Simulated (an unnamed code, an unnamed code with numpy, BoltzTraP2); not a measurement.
## LiC: Seebeck coefficient, 600 K against p-type doping, fitted and tested on a withheld row

System: LiC, 2 Li and 2 C in the cell, space group Immm. Cell as run: a = 4.068, b = 4.068, c = 4.068 Å, angles 126.7, 107.2, 96.2°, 4 atoms. From the study “Band extrema and thermoelectric coefficients of LiC”.

Method: DFT PBEsol, scalar-relativistic, plane waves, PAW (unnamed code). Settings shared by all rows: cutoff 420 eV, Gaussian occupations. At 300 K and 1e18 cm⁻³ the holes give a Lorenz number of 2.24e-8 V²/K², against 1.86e-8 for one parabolic band: non-parabolic or further bands raise it, and so does an edge that the interpolation resolves poorly, so the value is rough. At 300 K and 1e18 cm⁻³ the electrons give a Lorenz number of 2.25e-8 V²/K², against 1.86e-8 for one parabolic band: non-parabolic or further bands raise it, and so does an edge that the interpolation resolves poorly, so the value is rough. Semilocal functionals usually give gaps that are too small, and light masses that are too light along with them.

Boltzmann transport in rigid bands with a constant relaxation time, without phonon drag. Mean of the diagonal.

Computed values, one withheld:

| p-type doping (cm⁻³) | Seebeck coefficient, 600 K (μV/K) |
| --- | --- |
| 1.000e17 | 1007.9 |
| 1.000e18 | 809.5 |
| 3.000e18 | ? |
| 1.000e19 | 611.2 |
| 3.000e19 | 516.7 |
| 1.000e20 | 413.6 |
| 3.000e20 | 320.8 |
| 1.000e21 | 222.1 |

**Question.** Choose a law, fit it, and give the withheld Seebeck coefficient, 600 K (p-type doping = 3.000e18 cm⁻³).

**Law.** For a non-degenerate semiconductor the Seebeck coefficient moves by (k/e) ln 10 = 198 μV/K for each decade of carriers, a straight line in log10 n. Only rows with |S| over 200 μV/K (a picked bound, near the onset of degeneracy) and past any maximum of |S| are used. In symbols, S = c0 + c1 log10 n, with Seebeck coefficient, 600 K in μV/K.

**Fit.** Least squares on 7 rows: the means are 19.2791 for log10 n and 557.4 for the value; the sums about the means are Sxx = 11.8636 and Sxy = -2336.37. So c1 = Sxy/Sxx = -196.936 and c0 = 557.4 − c1 × 19.2791 = 4354.16.

| p-type doping (cm⁻³) | log10 n | computed | fit | computed − fit |
| --- | --- | --- | --- | --- |
| 1.000e17 | 17 | 1007.9 | 1006.25 | 1.65 |
| 1.000e18 | 18 | 809.5 | 809.31 | 0.19 |
| 1.000e19 | 19 | 611.2 | 612.38 | -1.18 |
| 3.000e19 | 19.477 | 516.7 | 518.44 | -1.74 |
| 1.000e20 | 20 | 413.6 | 415.44 | -1.84 |
| 3.000e20 | 20.477 | 320.8 | 321.50 | -0.70 |
| 1.000e21 | 21 | 222.1 | 218.50 | 3.60 |

The slope is -197 μV/K a decade, 99 % of the non-degenerate 198.

**Prediction.** At p-type doping = 3.000e18 cm⁻³, log10 n = 18.477, so the law predicts 715.37 μV/K. The computed value is 714.9 μV/K, 0.47 below the prediction (0.1 % of it). The row lies between fitted rows, so this is an interpolation. The miss is smaller than the rms residual of the fit, 1.85.

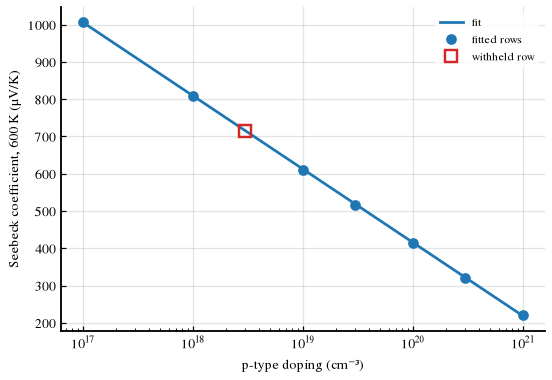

The rows, the fitted law and the withheld row.

Wall times in the study that this comes from, which may hold more runs than are used here (unnamed code, PBEsol, LiC, 4 atoms, cutoff 420 eV), all on 2 threads of Arm Neoverse V2, shared host:

| run | k-mesh | dense mesh | runs | wall time |
| --- | --- | --- | --- | --- |
| SCF | 6×6×6 | – | 1 | 0.77 s |
| relaxation of atoms | 8×8×8 | – | 1 | 6.6 s |
| SCF, dense-mesh levels and bands, from a saved state | 8×8×8 | 12×12×12 | 1 | 4.8 s |
| SCF and states at listed k-points, from a saved state | 8×8×8 | – | 3 | 2 to 4.2 s each |

[Hosts, paths, dates, database ids (printed as entryN), source tags and the programs' standing remarks are cut or masked in the printed files.]
